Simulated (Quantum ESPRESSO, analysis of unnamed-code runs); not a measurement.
# MgB2C2 (Pnnm):V_B, the line between charges 0/−1 (Quantum ESPRESSO), part 2 of 2

How strongly does a change of charge (0/−1) at V_B couple to the lattice of MgB2C2 (Pnnm)? Model: a cell of 60 host atoms with 1 B taken out.

Quantum ESPRESSO 7.5; Quantum ESPRESSO plane-wave DFT, PBEsol, GBRV 1.5 PBEsol potentials; two charge states of a defect supercell and the line between their minima.

So far: Set-up; Relaxation at charge 0.

## (3) Relaxation at charge −1

Level of this step: Quantum ESPRESSO plane-wave DFT, PBEsol, GBRV 1.5 PBEsol potentials; relaxation of all atoms of a defect supercell at fixed charge in a uniform background (Quantum ESPRESSO).

The state with one electron more starts from the ideal cell with other random displacements.

File pw.in:

```
&CONTROL
  calculation = 'relax'
  prefix = 'pwscf'
  outdir = './tmp'
  pseudo_dir = './pseudo'
  tprnfor = .true.
  disk_io = 'low'
  nstep = 90
  forc_conv_thr = 0.00047
  etot_conv_thr = 0.0001
/
&SYSTEM
  ibrav = 0
  nat = 59
  ntyp = 3
  ecutwfc = 45
  ecutrho = 360
  nbnd = 151
  occupations = 'smearing'
  smearing = 'fd'
  degauss = 0.00073499
  tot_charge = -1
  nosym = .true.
/
&ELECTRONS
  conv_thr = 6d-08
  electron_maxstep = 100
  mixing_beta = 0.5
/
&IONS
  ion_dynamics = 'bfgs'
/
ATOMIC_SPECIES
Mg    24.3050 mg_pbesol_v1.4.uspp.F.UPF
B     10.8100 b_pbesol_v1.4.uspp.F.UPF
C     12.0110 c_pbesol_v1.2.uspp.F.UPF
CELL_PARAMETERS angstrom
   4.6182973026    7.1651875296    0.0000000000
  -4.6182973026    7.1651875296    0.0000000000
   0.0000000000    0.0000000000    8.2976536982
ATOMIC_POSITIONS angstrom
Mg    -2.3167552218    3.5869689702    1.3824354265
Mg     2.3025314732    3.5749743503    1.3923935219
[... 18 atom lines left out ...]
Mg    -2.3104909707    3.5823833189    4.1270788918
[... 2 atom lines left out ...]
Mg    -0.0003220885    7.1321812945    2.7555034778
[... 9 atom lines left out ...]
C      0.9995573802    5.5430826769    4.1525828193
[... 1 atom line left out ...]
C     -1.3193116178    5.1628213441    2.7837059793
[... 6 atom lines left out ...]
Mg    -0.0086908808    7.1556625523    5.5558097073
[... 12 atom lines left out ...]
C     -1.2859876480    5.1625442995    5.5228740452
[... 2 atom lines left out ...]
C      1.3077088437    9.1692638549    5.5286894607
K_POINTS gamma
```

Started as:

```
> OMP_NUM_THREADS=1 mpirun -n 8 pw.x -in pw.in > pw.out
```

The log of the run:

```text
[shortened: banners, details of potentials and solvers, and blank lines are left out]
[banner, memory and clock lines left out]
     gamma-point specific algorithms are used
     one sub-group per band group will be used
     bravais-lattice index     =            0
     lattice parameter (alat)  =      16.1091  a.u.
     unit-cell volume          =    3705.8800 (a.u.)^3
     number of atoms/cell      =           59
     number of atomic types    =            3
     number of electrons       =       286.00
     number of Kohn-Sham states=          151
     kinetic-energy cutoff     =      45.0000  Ry
     charge density cutoff     =     360.0000  Ry
     scf convergence threshold =      6.0E-08
     mixing beta               =       0.5000
     number of iterations used =            8  plain     mixing
     energy convergence thresh.=      1.0E-04
     force convergence thresh. =      4.7E-04
     Exchange-correlation= SLA  PW   PSX  PSC
                           (   1   4  10   8   0   0   0)
     nstep                     =           90
     crystal axes: (cart. coord. in units of alat)
               a(1) = (   0.541762   0.840532   0.000000 )
               a(2) = (  -0.541762   0.840532   0.000000 )
               a(3) = (   0.000000   0.000000   0.973379 )
     PseudoPot. # 1 for Mg read from file:
     mg_pbesol_v1.4.uspp.F.UPF
     Pseudo is Ultrasoft, Zval = 10.0
[...]
PseudoPot. # 2 for B  read from file:
     b_pbesol_v1.4.uspp.F.UPF
     Pseudo is Ultrasoft + core correction, Zval =  3.0
     PseudoPot. # 3 for C  read from file:
     c_pbesol_v1.2.uspp.F.UPF
[...]
Total force =     0.002042     Total SCF correction =     0.000024
[...]
number of scf cycles    =  24
     number of bfgs steps    =  23
     energy             old  =   -1922.7608283940 Ry
     energy             new  =   -1922.7608372997 Ry
     CASE: energy            _new < energy            _old
     new trust radius        =       0.0022825039 bohr
[...]
ATOMIC_POSITIONS (angstrom)
Mg              -2.3882629059        3.5451012092        1.3772337577
[...]
Self-consistent Calculation
     iteration #  1     ecut=    45.00 Ry     beta= 0.50
     total energy              =   -1922.76084229 Ry
     estimated scf accuracy    <       0.00000713 Ry
     iteration #  2     ecut=    45.00 Ry     beta= 0.50
[...]
total energy              =   -1922.76084376 Ry
     estimated scf accuracy    <          1.6E-09 Ry
     iteration #  8     ecut=    45.00 Ry     beta= 0.50
[...]
k = 0.0000 0.0000 0.0000 (  9424 PWs)   bands (ev):
   -67.2233 -67.2193 -67.1712 -67.1670 -67.1634 -67.1402 -67.1264 -67.0832
[...]
the Fermi energy is     8.5523 ev
!    total energy              =   -1922.76084376 Ry
     estimated scf accuracy    <          5.9E-10 Ry
[...]
convergence has been achieved in   8 iterations
     Forces acting on atoms (cartesian axes, Ry/au):
     atom    1 type  1   force =     0.00016942   -0.00009826   -0.00005408
[...]
Total force =     0.001779     Total SCF correction =     0.000087
[...]
bfgs converged in  25 scf cycles and  24 bfgs steps
[...]
End of BFGS Geometry Optimization
     Final energy             =   -1922.7608437624 Ry
[...]
ATOMIC_POSITIONS (angstrom)
Mg              -2.3882629059        3.5451012092        1.3772337577
```

Step by step (22 of 25):

| step | energy less that of the first step (eV) |
| --- | --- |
| 0 | 0.0000 |
| 1 | -1.0415 |
| 2 | -1.3451 |
| 3 | -1.5634 |
| 5 | -1.7461 |
| 6 | -1.8011 |
| 7 | -1.8327 |
| 8 | -1.8494 |
| 9 | -1.8602 |
| 10 | -1.8673 |
| 11 | -1.8719 |
| 13 | -1.8766 |
| 14 | -1.8778 |
| 15 | -1.8786 |
| 16 | -1.8792 |
| 17 | -1.8796 |
| 18 | -1.8799 |
| 19 | -1.8802 |
| 21 | -1.8806 |
| 22 | -1.8807 |
| 23 | -1.8808 |
| 24 | -1.8809 |

The atoms that moved most (Å):

| atom | dx | dy | dz | length |
| --- | --- | --- | --- | --- |
| C34 | 0.185 | 0.382 | -0.004 | 0.424 |
| Mg21 | 0.276 | 0.058 | 0.022 | 0.283 |
| C56 | -0.117 | -0.027 | 0.163 | 0.202 |
| C36 | -0.084 | -0.027 | -0.171 | 0.193 |
| Mg43 | -0.099 | -0.103 | -0.095 | 0.172 |
| Mg24 | -0.107 | -0.079 | 0.082 | 0.156 |
| B31 | 0.020 | 0.104 | 0.026 | 0.109 |
| B51 | 0.051 | 0.078 | -0.054 | 0.107 |

Levels next to the filling edge at the end (bands from 1, the run's own zero):

| spin | band | energy (eV) | filled by count |
| --- | --- | --- | --- |
| both | 139 | 6.883 | yes |
| both | 140 | 6.982 | yes |
| both | 141 | 7.440 | yes |
| both | 142 | 7.478 | yes |
| both | 143 | 8.281 | yes |
| both | 144 | 8.848 | no |
| both | 145 | 9.331 | no |
| both | 146 | 9.432 | no |
| both | 147 | 9.945 | no |
| both | 148 | 10.313 | no |

First to last step the energy falls by 1.881 eV; the largest move, 0.42 Å, is that of C34.

## (4) Single points along the line

The straight line between the two minima reduces the change of structure to one coordinate; points past both ends test how harmonic the wells are.

R(λ) = R₀ + λ (R₁ − R₀), centre of mass held: λ = 0 is the minimum of charge −1, λ = 1 that of charge 0. One of the runs, charge 0 at λ = 0:

File pw.in:

```
&CONTROL
  calculation = 'scf'
  prefix = 'pwscf'
  outdir = './tmp'
  pseudo_dir = './pseudo'
  tprnfor = .true.
  disk_io = 'low'
/
&SYSTEM
  ibrav = 0
  nat = 59
  ntyp = 3
  ecutwfc = 45
  ecutrho = 360
  nbnd = 151
  occupations = 'smearing'
  smearing = 'fd'
  degauss = 0.00073499
  nspin = 2
  starting_magnetization(1) = 0.05
  starting_magnetization(2) = 0.1667
  starting_magnetization(3) = 0.125
  tot_magnetization = 1
  nosym = .true.
/
&ELECTRONS
  conv_thr = 6d-08
  electron_maxstep = 100
  mixing_beta = 0.3
  startingpot = 'file'
  startingwfc = 'file'
/
ATOMIC_SPECIES
Mg    24.3050 mg_pbesol_v1.4.uspp.F.UPF
B     10.8100 b_pbesol_v1.4.uspp.F.UPF
C     12.0110 c_pbesol_v1.2.uspp.F.UPF
CELL_PARAMETERS angstrom
   4.6182973026    7.1651875296    0.0000000000
  -4.6182973026    7.1651875296    0.0000000000
   0.0000000000    0.0000000000    8.2976536982
ATOMIC_POSITIONS angstrom
Mg    -2.3882629059    3.5451012093    1.3772337577
Mg     2.2992454070    3.5846955010    1.3938383077
[... 18 atom lines left out ...]
Mg    -2.0344856942    3.6401255223    4.1488834953
[... 2 atom lines left out ...]
Mg    -0.1077527815    7.0529248935    2.8370490999
[... 9 atom lines left out ...]
C      1.1847139628    5.9249743224    4.1488543243
[... 1 atom line left out ...]
C     -1.4030084379    5.1360987996    2.6123671491
[... 6 atom lines left out ...]
Mg    -0.1081108369    7.0530076348    5.4607913776
[... 12 atom lines left out ...]
C     -1.4029402733    5.1358822844    5.6856424877
[... 2 atom lines left out ...]
C      1.3133780061    9.1730888796    5.5275659058
K_POINTS gamma
```

The log of the run:

```text
[shortened: banners, details of potentials and solvers, and blank lines are left out]
[banner, memory and clock lines left out]
     gamma-point specific algorithms are used
     one sub-group per band group will be used
     bravais-lattice index     =            0
     lattice parameter (alat)  =      16.1091  a.u.
     unit-cell volume          =    3705.8800 (a.u.)^3
     number of atoms/cell      =           59
     number of atomic types    =            3
     number of electrons       =       285.00 (up: 143.00, down: 142.00)
     number of Kohn-Sham states=          151
     kinetic-energy cutoff     =      45.0000  Ry
     charge density cutoff     =     360.0000  Ry
     scf convergence threshold =      6.0E-08
     mixing beta               =       0.3000
     number of iterations used =            8  plain     mixing
     Exchange-correlation= SLA  PW   PSX  PSC
                           (   1   4  10   8   0   0   0)
     crystal axes: (cart. coord. in units of alat)
[...]
total energy              =   -1923.65648596 Ry
     estimated scf accuracy    <       4.77132973 Ry
     total magnetization       =     1.00 Bohr mag/cell
[...]
iteration # 14     ecut=    45.00 Ry     beta= 0.30
[...]
k = 0.0000 0.0000 0.0000 (  9424 PWs)   bands (ev):
   -67.1358 -67.1317 -67.1245 -67.1038 -67.1008 -67.0809 -67.0691 -67.0037
[...]
k = 0.0000 0.0000 0.0000 (  9424 PWs)   bands (ev):
   -67.1359 -67.1319 -67.1252 -67.1036 -67.1006 -67.0807 -67.0684 -67.0033
[...]
the spin up/dw Fermi energies are     8.4222    7.8121 ev
!    total energy              =   -1923.36794205 Ry
     estimated scf accuracy    <       0.00000004 Ry
[...]
total magnetization       =     1.00 Bohr mag/cell
     absolute magnetization    =     1.16 Bohr mag/cell
     convergence has been achieved in  14 iterations
     Forces acting on atoms (cartesian axes, Ry/au):
     atom    1 type  1   force =    -0.00016661    0.00005772   -0.00161811
[...]
Total force =     0.075030     Total SCF correction =     0.000403
```

Energies over each state's relaxed minimum (eV):

| λ | Q (amu½ Å) | charge 0 | charge −1 |
| --- | --- | --- | --- |
| -0.4 | -0.348 | 0.2145 | 0.0184 |
| 0 | 0.000 | 0.1107 | 0.0000 |
| 0.5 | 0.435 | 0.0285 | 0.0307 |
| 1 | 0.871 | 0.0000 | 0.1198 |
| 1.4 | 1.219 | 0.0166 | 0.2322 |

## (5) Configuration-coordinate diagram

Each curve is fitted by a parabola E = ½ Ω² Q² through its minimum; S = relaxation energy / ħΩ.

ΔQ = 0.871 amu½ Å, ΔR = 0.241 Å, modal mass 13.0 amu.

| state | ħΩ (meV) | relaxation energy (eV) | S | largest miss (meV) |
| --- | --- | --- | --- | --- |
| charge 0 | 34.8 | 0.111 | 3.18 | 1.0 |
| charge −1 | 36.2 | 0.120 | 3.31 | 1.0 |

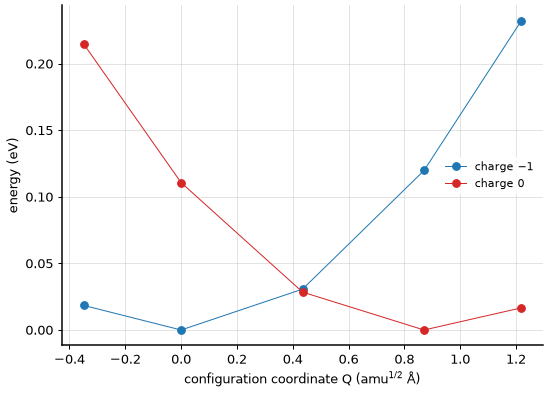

The computed points of both states, each from its own minimum.

## (6) Summary of results

| Item | Value |
| --- | --- |
| ΔQ | 0.87 amu½ Å |
| relaxation energy of charge 0 | 0.11 eV |
| relaxation energy of charge minus 1 | 0.12 eV |
| Huang–Rhys factor of charge minus 1 | 3.3 |

The change of charge moves the atoms by ΔQ = 0.87 amu½ Å, and the cell's lattice takes up 0.11 eV (charge 0) and 0.12 eV (charge −1). From the minimum of charge −1 to that of charge 0 the largest moves are about 0.13 Å, by C34, 1.9 Å from the defect's centre. These are differences at fixed charge from uncorrected cell energies; ions beyond the cell can't answer, so in an ionic host they are too small. No level is placed here, since that needs the host's edges and a correction. Limits: one start from small random displacements, which can miss a deeper distorted minimum; one cell of 59 atoms at the zone centre, images 8.3 Å apart; that one point can miss the host's band edges, so a level near an edge may be bound by the sampling alone; PBEsol makes the gap too small and tends to spread out bound carriers.

[Logs are printed without paths, hosts, clocks, repeated set-up lines and the standing remarks that a program may print on its own settings, such as how far it seeks lower states.]

[Hosts, paths, dates, database ids (printed as entryN), source tags and the programs' standing remarks are cut or masked in the printed files.]
